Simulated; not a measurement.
# Charge state −1 of Sn_O in LaOF (R-3m), part 2 of 2

How does the lattice of LaOF (R-3m) respond to Sn_O at charge −1, and which states lie at the filling edge? The model is a cell of 36 host atoms with 1 O taken out and 1 Sn put in.

Plane-wave PAW DFT, LDA; relaxation and single points of a defect supercell at fixed charge in a uniform background.

So far: The structure; Relaxing the atoms, LDA.

### Step 2. Relaxing the atoms, LDA (continued)

Level of this step: plane-wave PAW DFT, LDA; relaxation of all atoms of a defect supercell at fixed charge in a uniform background.

The steps of the relaxation (22 of 24):

```csv
step,energy less that of the first step (eV),largest force component (eV/Å)
1,0.0000,11.8261
2,-4.7248,3.0707
3,-6.7152,0.7730
4,-7.0474,0.7311
5,-7.1180,0.2785
6,-7.1983,0.2136
8,-7.3647,0.2401
9,-7.4587,0.1686
10,-7.5506,0.2278
11,-7.6678,0.2593
12,-7.7965,0.2334
13,-7.9240,0.1823
14,-7.9750,0.1610
15,-7.9941,0.1421
16,-8.0060,0.1560
17,-8.0122,0.1011
19,-8.0251,0.0628
20,-8.0273,0.0653
21,-8.0301,0.0341
22,-8.0305,0.0346
23,-8.0311,0.0210
24,-8.0312,0.0121
```

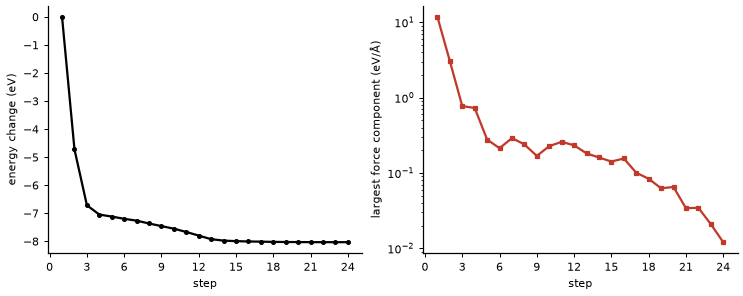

Energy and largest force along the relaxation.

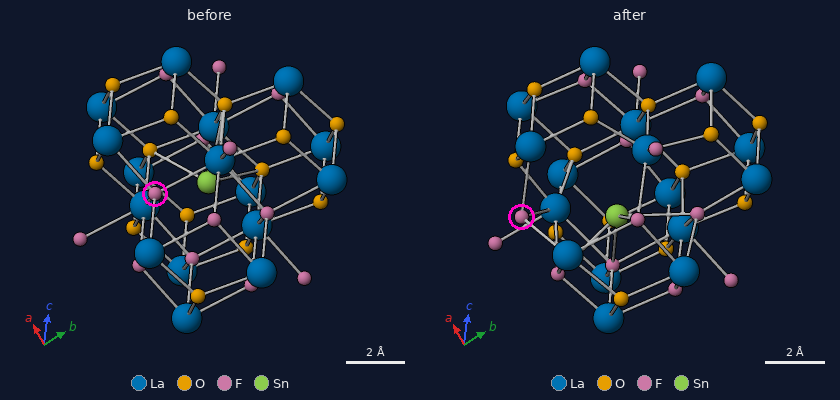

Before and after: the atoms that start within 5 Å of the centre. F11, which moves most, is ringed if it is among them.

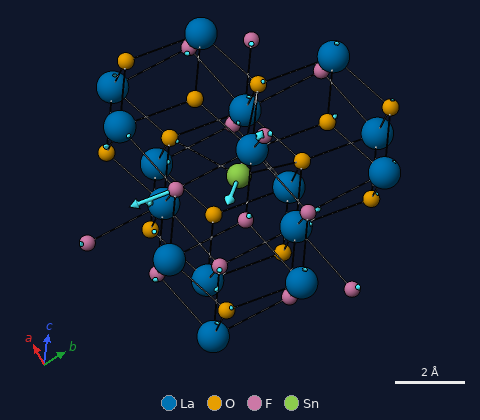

Displacements in the relaxation from the typed sites near the centre, scaled, the mean shift taken out; the longest in the cell stands for 1.99 Å.

The atoms that moved most (Å, from the sites as typed, ahead of the random displacement, the mean shift of all atoms taken out):

```csv
atom,dx,dy,dz,length
F11,1.677,0.934,-0.532,1.992
Sn27,-0.111,0.486,-1.604,1.680
La26,-0.504,0.150,0.211,0.566
La20,0.343,0.143,0.104,0.385
F35,-0.251,-0.192,0.094,0.330
O33,-0.184,-0.114,0.176,0.279
O3,0.065,-0.023,0.262,0.271
F17,-0.252,-0.019,-0.042,0.256
```

The relaxed structure:

```xyz
36
Lattice="-3.9769 6.8882 0.0000 -11.9307 0.0000 0.0000 -1.9885 1.1480 6.6092" Properties=species:S:1:pos:R:3 pbc="T T T"
La   -1.9988    1.1440    1.6263
La   -5.9294    3.2592    5.0712
O    -3.9127    2.2749    5.9929
O    -3.9930    2.2039    0.8019
F    -1.7967    1.1781    4.0865
F    -6.1002    3.4292    2.5325
La   -5.8972    1.1843    1.5722
La  -10.0529    3.3185    5.1491
O    -7.9866    2.3588    5.7677
O    -8.0090    2.3764    0.8214
F    -4.2896    2.0835    3.5059
F    -9.9596    3.3346    2.5880
La  -10.0141    1.1237    1.5089
La  -14.0283    3.4169    5.2020
O   -11.9963    2.2456    5.8212
O   -11.9660    2.3014    0.9866
F   -10.1952    1.1304    3.9961
F   -13.9682    3.4140    2.5986
La   -4.0167    4.4540    1.5754
La   -7.6123    7.0326    5.2045
O    -5.9122    5.6040    5.7832
O    -6.0114    5.5646    0.8432
F    -3.9811    4.6141    4.0890
F    -7.7512    6.7736    2.5122
La   -8.0053    4.5931    1.6544
La  -12.4356    7.0398    5.3117
Sn  -10.0541    6.2277    4.1266
O   -10.0915    5.7486    0.8433
F    -7.7953    4.4616    4.0688
F   -12.1603    6.9586    2.5468
La  -11.9754    4.5915    1.6915
La  -15.9825    6.7915    5.2268
O   -14.1046    5.6278    5.9073
O   -14.0165    5.6631    0.9604
F   -12.1826    4.4016    4.1315
F   -15.9850    6.7855    2.5734
```

The largest force component ends at 0.0121 eV/Å, within the tolerance of 0.02 eV/Å. The energy fell by 8.03 eV, counted from the randomly displaced start.

Neighbours of Sn27 at the end:

```csv
atom,distance (Å)
F30,2.732
La26,2.781
La20,2.788
F35,2.805
F24,2.865
F29,2.868
La8,3.084
La7,3.156
```

### Step 3. Single point

This run also reports how far each state near the gap is spread, and the spin density at the nuclei.

The input, qm1_M1.point/input.yaml:

```yaml
crystal:
  checkpoint: "../qm1_M1.relax.run"
  host: checkpoint
total_charge: -1
basis:
  ecutwfc: 420
  xc_grid: 2
hamiltonian:
  xc: lda
kpoints:
  mp_grid: { grid: [1, 1, 1] }
magnetization:
  spin_polarized: true
  initial_magnetization: 1
  spin_locking: { lock_magnetization: hard }
scf:
  occupations: { method: fermi_dirac, width: 0.01 }
  max_iter: 80
output:
  forces: true
  eigenvalues: true
  charged_corrections:
    epsilon: [3.81, 3.81, 3.51]
    static_epsilon: [13.95, 13.95, 12.34]
    defect_position: [0.688649, 0.459099, 0.868105]
  eigenstates: { localisation: true }
  populations: true
  efg: {}
checkpoint:
  write: "../qm1_M1.point.run"
  compress: false
  write_wavefunctions: false
  write_every: 100000
```

Command:

```bash
> dft run input.yaml --threads 2 --pin off --max-ram 3768MiB --backend cpu --events-out ev --progress --plain --runs-dir out
```

Numbers of over 12 decimals in the logs are rounded to 6 here.

The log of the run:

```text
[...]
crystal.checkpoint: the structure is that of <dir>, a `relax` run, at its step 24: its result, under lda at a charge of -1 e; 36 atoms read, 1 with a starting moment; this run starts in the magnetic order that was found there; [...]
La: projections on atomic orbitals take those of the free atom [Kr 4d10] 4f0 5s2 5p6 5d1 6s2, of charge +0.00 (hamiltonian.pseudopotentials.projection_atoms); the dataset's partial waves leave at most 1.9e-5 of an orbital's norm unspanned inside its sphere
Sn, La: output.efg is read without spin–orbit coupling, which moves field gradients at and beside such atoms by some per cent and up to a factor of two; PAW files take it under magnetization.noncollinear and magnetization.spin_orbit
[...]
Crystal: 36 atoms, lattice volume = 543.156 Å³
Basis set: ecut = 420 eV, 10611 PW (Γ), exchange–correlation on 108×160×96 points (8 copies of the dense FFT grid, shifted against one another)
Bands: 185, of which v1, the nominal top of the filled ones, is band 149 counted from 1 (148 counted from 0)
Symmetry: 1 space group operations
[...]
k-points: 1
[...]
Starting moments: Σ|m| = 1 μB on 1 of 36 sites
[...]
SCF iter   1: F=—  HF=-94668.061419 eV  |F-HF|=—  |Δ(HF+E_count)|=         —  Δρ=3.81e-1 (↑3.81e-1 ↓3.77e-1)  dr2=6.73e3  dr2_m=1.59e-1  M=1.000 μB ∫|m|=1.024 μB  β_m=0.30  ethr=3.10e-3  ⟨swp⟩=6.0  Hψ=1570  notcnv=0
[...]
spin=Collinear: Kerker preconditioning applied to the charge; magnetization (m = ρ↑ − ρ↓) channel mixes plain (no charge-response kernel on spin).
SCF iter   2: F=—  HF=-94574.531042 eV  |F-HF|=—  |Δ(HF+E_count)|=    9.35e1  Δρ=1.07e-1 (↑1.07e-1 ↓1.06e-1)  dr2=2.13e2  dr2_m=4.15e-2  M=1.000 μB ∫|m|=1.042 μB  β_m=0.27  ethr=3.10e-3  ⟨swp⟩=11.0  Hψ=2557  notcnv=0  defer=59
[...]
SCF iter  17: F=-94481.728710 eV  HF=-94481.728710 eV  |F-HF|=5.49e-9  |Δ(HF+E_count)|=   1.11e-8  Δρ=8.26e-7 (↑8.26e-7 ↓8.24e-7)  dr2=1.72e-8  dr2_m=1.58e-10  M=1.000 μB ∫|m|=1.057 μB  ethr=3.37e-11  ⟨swp⟩=27.5  Hψ=3775  notcnv=0
SCF 1 converged in 17 iterations: F = -94481.728710 eV  dr2 = 1.72e-8
[...]
SCF converged after 17 iterations
[...]
Magnetization: 1.0000 μB (149.0000 up, 148.0000 down)
Absolute magnetization: 1.0653 μB (∫|ρ↑−ρ↓|, with the PAW one-centre terms)
[...]
Per-site moments (μB) at R_I (Å): [(0.00177505, 0.925640), (0.00175862, 0.966221), (0.00307973, 0.925640), [... 33 left out ...]
Free energy (F): -94481.728710 eV
[...]
Internal energy: -94481.728710 eV  (E = F + TS)
E sigma→0 (E₀):  -94481.728710 eV
Fermi energy:    12.202725 (↑ 12.657475, ↓ 12.042125) eV
[...]
--- Forces (eV/Å), atoms counted from 1 ---
  atom   1  La    -0.00041217     0.00018775    -0.00003754
  atom   2  La     0.00059219    -0.00092388    -0.00194654
  [... 5 atoms left out ...]
  atom   8  La    -0.00010287    -0.00201548    -0.00325779
  [... 1 atom left out ...]
  atom  10  O      0.00078382     0.00453730     0.00179594
  [... 9 atoms left out ...]
  atom  20  La    -0.00399791    -0.00087485    -0.00197528
  [... 1 atom left out ...]
  atom  22  O     -0.00328577    -0.00228379     0.00053307
  [... 2 atoms left out ...]
  atom  25  La     0.00703577    -0.00805564    -0.00192659
  atom  26  La     0.00974920    -0.00081861     0.01067609
  atom  27  Sn    -0.00459085     0.00868102     0.00257453
  atom  28  O     -0.01210309     0.00131824    -0.00938313
  atom  29  F      0.00213393    -0.00169676     0.00028633
  [... 5 atoms left out ...]
  atom  35  F      0.00113523    -0.00017616     0.00277315
  [... 1 atom left out ...]
  max |Σ_I F_I| component: 2.77e-5 eV/Å
--- PAW observables at the nuclei: V_zz in 10²¹ V/m², potentials from the cell's mean, atoms counted from 1 ---
  [... 14 lines on atoms farther from the defect left out ...]
  atom   8  La V_zz =   +11.123283   η = 0.5203   by run symmetry: allowed
            electrostatic potential = -9878.256842 V   contact ρ = 2238438.216520 e/Å³   contact ρ_s (e/Å³): all electrons -0.138607, valence -0.120407
  [... 2 lines on atoms farther from the defect left out ...]
  atom  10  O  V_zz =    -2.001128   η = 0.5202   by run symmetry: allowed
[...]
atom  20  La V_zz =   +19.557497   η = 0.5775   by run symmetry: allowed
[...]
atom  22  O  V_zz =    +1.572649   η = 0.7151   by run symmetry: allowed
[...]
atom  25  La V_zz =   +12.651426   η = 0.5482   by run symmetry: allowed
[...]
atom  26  La V_zz =   +23.525506   η = 0.5286   by run symmetry: allowed
[...]
atom  27  Sn V_zz =   +35.046282   η = 0.3429   by run symmetry: allowed
[...]
atom  28  O  V_zz =    -3.413840   η = 0.5325   by run symmetry: allowed
[...]
atom  29  F  V_zz =    -1.957099   η = 0.6079   by run symmetry: allowed
[...]
atom  35  F  V_zz =    -2.470636   η = 0.1934   by run symmetry: allowed
[...]
F Makov-Payne    = n/a  (the rows are of the electrons' constant alone; dft place-levels tells what screens the charge)
[...]
--- Band table (eV) ---
[...]
--- Löwdin populations: 36 sites ---
  site symbol       q [e]    m [muB]
     0     La     10.1103     0.0037
     1     La     10.1202     0.0050
  [... 5 atoms left out ...]
     7     La     10.2455     0.0262
  [... 1 atom left out ...]
     9      O      6.5373     0.0024
  [... 9 atoms left out ...]
    19     La     10.3940     0.2200
  [... 1 atom left out ...]
    21      O      6.5334    -0.0029
  [... 2 atoms left out ...]
    24     La     10.1287     0.0168
    25     La     10.5017     0.1994
    26     Sn     14.1061     0.3688
    27      O      6.4743     0.0041
    28      F      7.3944     0.0165
  [... 5 atoms left out ...]
    34      F      7.3719     0.0200
  [... 1 atom left out ...]
  spilling = 0.002186 (of n_electrons = 297.000000)
```

It took 35 s on 2 threads of Arm Neoverse V2, shared host; peak memory 1 GiB; 67 s of CPU time.

States next to the filling edge at the first k-point, on the run's own zero (eigenstates.tsv). The participation number counts the atoms that a state is spread over, of 36; bands count from 0.

```csv
spin,band,energy (eV),occupation,participation,largest share on,share
down,142,8.688,1.00,10.2,O16,0.19
down,143,8.863,1.00,11.8,O16,0.15
down,144,8.930,1.00,12.4,O34,0.13
down,145,9.020,1.00,5.6,O4,0.29
down,146,11.405,1.00,5.3,Sn27,0.40
down,147,11.695,1.00,5.1,Sn27,0.42
down,148,12.389,0.00,6.8,Sn27,0.32
down,149,13.381,0.00,20.3,La26,0.10
down,150,13.503,0.00,17.4,La8,0.13
down,151,13.562,0.00,22.6,La20,0.11
down,152,13.758,0.00,20.4,La25,0.11
up,143,8.856,1.00,11.7,O16,0.15
up,144,8.924,1.00,12.3,O34,0.13
up,145,9.016,1.00,5.5,O4,0.30
up,146,11.294,1.00,5.2,Sn27,0.41
up,147,11.600,1.00,5.0,Sn27,0.42
up,148,12.016,1.00,5.8,Sn27,0.36
up,149,13.299,0.00,19.0,La26,0.12
up,150,13.458,0.00,22.1,La20,0.11
up,151,13.512,0.00,21.8,La25,0.10
up,152,13.732,0.00,18.7,La25,0.12
up,153,13.787,0.00,17.5,La7,0.13
```

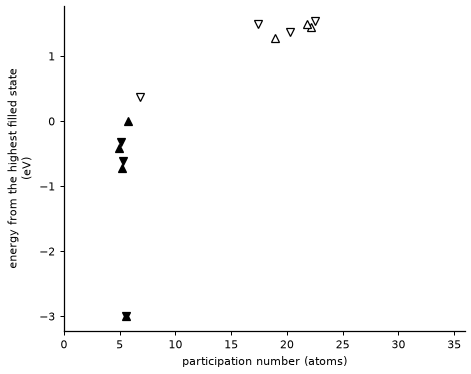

States next to the filling edge at the first k-point: energy against spread. Filled marks are occupied, open marks empty; triangles up and down are the spins.

Under LDA at the zone centre alone, the highest filled state is spin up, spread over 6 of 36 atoms, and the lowest empty one, 0.37 eV above it, is spin down, spread over 7 of 36 atoms.

Löwdin populations of the atoms near the centre, and their excess over far atoms of the same element, which can also hold differences between inequivalent host sites (the log counts sites from 0):

```csv
atom,distance from the centre (Å),electrons,excess
Sn27,1.69,14.106,-
La8,2.49,10.246,0.118
La25,2.53,10.129,0.001
La20,2.72,10.394,0.266
O22,2.77,6.533,0.031
O10,2.79,6.537,0.035
La26,2.84,10.502,0.374
O28,2.97,6.474,-0.028
```

The largest moments in the atoms' spheres: Sn27 0.21, La20 0.05, La26 0.04, F30 0.02, F35 0.02, F29 0.02 μB.

Isotropic hyperfine couplings from the contact spin densities (Fermi contact term with core polarisation, no dipolar part), the largest:

```csv
atom,isotope,distance from the centre (Å),contact spin density (e/Å³),A (MHz)
La26,139La,2.84,4.57,431.0
La20,139La,2.72,4.51,424.9
F30,19F,4.07,0.352,219.7
F29,19F,3.01,0.303,189.0
F35,19F,3.07,0.269,167.7
Sn27,119Sn,1.69,0.413,-102.6
F24,19F,4.03,0.0774,48.3
F5,19F,5.05,0.0274,17.1
La14,139La,4.73,0.172,16.2
La8,139La,2.49,-0.139,-13.1
```

### Step 4. One more run at this charge

The first relaxation is repeated from another random start, with a change in its input.

The input, qm1_M1.try1/input.yaml:

```yaml
crystal:
  lattice:
    - [-3.97690847, 6.88820753, 0.0]
    - [-11.93072542, 0.0, 0.0]
    - [-1.98845424, 1.14803459, 6.60923433]
  atoms:
    - { symbol: La, position: [0.12882996, 0.08588664, 0.22702023] }
    - { symbol: La, position: [0.37117004, 0.24744669, 0.77297977] }
[... 5 atom lines left out ...]
    - { symbol: La, position: [0.37117004, 0.58078003, 0.77297977] }
[... 1 atom line left out ...]
    - { symbol: O, position: [0.31138327, 0.54092218, 0.13170037] }
    - { symbol: F, position: [0.06463813, 0.37642542, 0.61217121] }
[... 8 atom lines left out ...]
    - { symbol: La, position: [0.87117004, 0.24744669, 0.77297977] }
[... 1 atom line left out ...]
    - { symbol: O, position: [0.81138327, 0.20758885, 0.13170037] }
[... 2 atom lines left out ...]
    - { symbol: La, position: [0.62882996, 0.41921997, 0.22702023] }
    - { symbol: La, position: [0.87117004, 0.58078003, 0.77297977] }
    - { symbol: Sn, position: [0.68861673, 0.45907782, 0.86829963] }
    - { symbol: O, position: [0.81138327, 0.54092218, 0.13170037] }
    - { symbol: F, position: [0.56463813, 0.37642542, 0.61217121] }
    - { symbol: F, position: [0.93536187, 0.62357458, 0.38782879] }
[... 4 atom lines left out ...]
    - { symbol: F, position: [0.56463813, 0.70975875, 0.61217121] }
    - { symbol: F, position: [0.93536187, 0.95690791, 0.38782879] }
  host:
    repeats: [2, 3, 1]
    atoms:
      - { symbol: La, position: [0.25765992, 0.25765992, 0.22702023] }
      - { symbol: La, position: [0.74234008, 0.74234008, 0.77297977] }
      - { symbol: O, position: [0.37723346, 0.37723346, 0.86829963] }
      - { symbol: O, position: [0.62276654, 0.62276654, 0.13170037] }
      - { symbol: F, position: [0.12927626, 0.12927626, 0.61217121] }
      - { symbol: F, position: [0.87072374, 0.87072374, 0.38782879] }
total_charge: -1
basis:
  ecutwfc: 420
  xc_grid: 2
hamiltonian:
  xc: lda
kpoints:
  mp_grid: { grid: [1, 1, 1] }
magnetization:
  spin_polarized: true
  initial_magnetization: 1
  spin_locking: { lock_magnetization: hard }
scf:
  occupations: { method: fixed }
  max_iter: 80
output:
  forces: true
  charged_corrections:
    epsilon: [3.81, 3.81, 3.51]
    static_epsilon: [13.95, 13.95, 12.34]
    defect_position: [0.688649, 0.459099, 0.868105]
relax:
  f_tol: 0.02
  max_steps: 40
  random_displacement: { amplitude: 0.08, seed: 5191 }
  constraints:
    - { sites: [0, 1, 3, 4, 6, 12, 13, 15, 16, 17, 18, 22, 30, 31, 33, 35], fix: xyz }
```

The log of the run:

```text
[...]
Crystal: 36 atoms, lattice volume = 543.156 Å³
Basis set: ecut = 420 eV, 10611 PW (Γ), exchange–correlation on 108×160×96 points (8 copies of the dense FFT grid, shifted against one another)
Bands: 185, of which v1, the nominal top of the filled ones, is band 149 counted from 1 (148 counted from 0)
Symmetry: 1 space group operations
k-points: 1
[...]
Starting moments: Σ|m| = 1 μB on 36 of 36 sites
[...]
SCF iter   1: F=—  HF=-94676.843906 eV  |F-HF|=—  |Δ(HF+E_count)|=         —  Δρ=4.22e-1 (↑4.22e-1 ↓4.20e-1)  dr2=8.06e3  dr2_m=5.58e-2  M=1.000 μB ∫|m|=1.029 μB  β_m=0.30  ethr=3.10e-3  ⟨swp⟩=5.0  Hψ=1476  notcnv=0  defer=58
[...]
SCF iter  19: F=-94473.204184 eV  HF=-94473.204187 eV  |F-HF|=2.82e-6  |Δ(HF+E_count)|=   1.08e-5  Δρ=1.10e-5 (↑9.96e-6 ↓1.10e-5)  dr2=4.97e-6  dr2_m=2.41e-8  M=1.000 μB ∫|m|=1.039 μB  ethr=3.37e-9  ⟨swp⟩=3.5  Hψ=1283  notcnv=0
SCF 1 converged in 19 iterations: F = -94473.204184 eV  dr2 = 4.97e-6
[...]
relax step   1: F+E_penalty+E_count = -94473.20418426 eV  Δ(F+E_penalty+E_count) = +0.000e0 eV  max|allowed force component| = 1.120e1 eV/Å  Δτ_max = 0.0000 Å  (19 SCF iters, dr2 threshold 1.00e-5 eV, accepted)
[...]
relax step   2: F+E_penalty+E_count = -94478.30602328 eV  Δ(F+E_penalty+E_count) = -5.102e0 eV  max|allowed force component| = 2.954e0 eV/Å  Δτ_max = 0.1950 Å  (8 SCF iters, dr2 threshold 1.00e-4 eV, accepted)
[...]
- { symbol: F, position: [0.447484, 0.297403, 0.372023] }
    - { symbol: La, position: [0.128830, 0.41921997, 0.227020] }
    - { symbol: La, position: [0.352505, 0.591448, 0.773105] }
    - { symbol: O, position: [0.199307, 0.453379, 0.868869] }
    - { symbol: O, position: [0.326315, 0.541182, 0.118135] }
    - { symbol: F, position: [0.199092, 0.228009, 0.537068] }
    - { symbol: F, position: [0.415379, 0.630351, 0.383449] }
    - { symbol: La, position: [0.128830, 0.75255331, 0.227020] }
    - { symbol: La, position: [0.37117004, 0.914113, 0.77297977] }
    - { symbol: O, position: [0.182641, 0.795356, 0.869532] }
    - { symbol: O, position: [0.31138327, 0.874256, 0.131700] }
    - { symbol: F, position: [0.064638, 0.709759, 0.61217121] }
    - { symbol: F, position: [0.435362, 0.95690791, 0.387829] }
    - { symbol: La, position: [0.628830, 0.085887, 0.227020] }
    - { symbol: La, position: [0.902474, 0.215811, 0.780267] }
    - { symbol: O, position: [0.689756, 0.117907, 0.869816] }
    - { symbol: O, position: [0.801528, 0.215381, 0.122778] }
    - { symbol: F, position: [0.56463813, 0.04309209, 0.61217121] }
    - { symbol: F, position: [0.930093, 0.280618, 0.364623] }
    - { symbol: La, position: [0.627099, 0.417036, 0.250339] }
    - { symbol: La, position: [0.885272, 0.600462, 0.794631] }
    - { symbol: Sn, position: [0.785630, 0.478145, 0.594476] }
    - { symbol: O, position: [0.811254, 0.549142, 0.115450] }
    - { symbol: F, position: [0.555141, 0.363249, 0.614436] }
    - { symbol: F, position: [0.947233, 0.636890, 0.366467] }
    - { symbol: La, position: [0.628830, 0.75255331, 0.227020] }
    - { symbol: La, position: [0.871170, 0.914113, 0.77297977] }
    - { symbol: O, position: [0.677099, 0.806298, 0.872347] }
    - { symbol: O, position: [0.81138327, 0.87425551, 0.131700] }
    - { symbol: F, position: [0.536419, 0.734377, 0.607654] }
    - { symbol: F, position: [0.93536187, 0.956908, 0.387829] }
[key lines of the parts left out:]
SCF converged after 7 iterations
Magnetization: 1.0000 μB (149.0000 up, 148.0000 down)
Free energy (F): -94481.008181 eV
Fermi energy:    12.321673 (↑ 12.321673, ↓ 12.019797) eV
```

The job ended after 2.8 min (2 threads; peak memory 0.89 GiB; 5.4 min of CPU time).

The run converged with other settings, drawn as a test and not checked for convergence; the results below rest on the first set.

What was changed: neighbours alone relax (within 4.5 A).

Its energy stands 0.721 eV above that of the sound run.

### Step 5. What came out

| Item | Value |
| --- | --- |
| charge | −1 |
| total moment | 1.00 μB, locked in the input |
| energy gained in the first finished relaxation of this state as set up | 8.03 eV, from the randomly displaced start |
| largest displacement from the ideal sites | 1.99 Å |
| neighbours of Sn27 | F 2.73, La 2.78, La 2.79, F 2.80, F 2.86, F 2.87 Å |
| move of Sn27 off its site | 1.68 Å |
| highest filled state at the first k-point | spin up, spread over 6 of 36 atoms |
| lowest empty state at the first k-point | 0.37 eV above it, spin down, spread over 7 of 36 atoms |
| largest contact hyperfine coupling | 431 MHz (139La, La26) |

At charge −1 the cell relaxes by 8.03 eV from its start (a figure that depends in part on that start) in its first finished relaxation; after the last one (LDA) atoms stand up to 1.99 Å from the ideal sites; at the first k-point the highest filled state is spread over 6 of 36 atoms and the lowest empty one lies 0.37 eV above it. The energy fell by 8.031 eV from the randomly displaced start; against the sites as typed, F11 ends farthest off, by 1.99 Å, once the mean shift is taken out. Sn27 ends 1.69 Å from where it was put, so the defect's name tells the start alone. Keep in mind: sampling at the zone centre alone can move energies of charged and open-shell states by tenths of an eV or more in cells of this size; the images are only 7.0 Å apart; LDA makes the gap too small and tends to spread out bound carriers; spin–orbit coupling, which can matter with heavy atoms, is left out.

[Logs are printed without paths, hosts, clocks, repeated set-up lines and the standing remarks that a program may print on its own settings, such as how far it seeks lower states.]

[Hosts, paths, dates, database ids (printed as entryN), source tags and the programs' standing remarks are cut or masked in the printed files.]

[A defect's name tells the site on which it was built; relaxed atoms can leave that site.]

[For some hosts the program warned that the k-mesh of the response run may be too coarse for force constants and the static dielectric constant; such warnings are not shown here.]
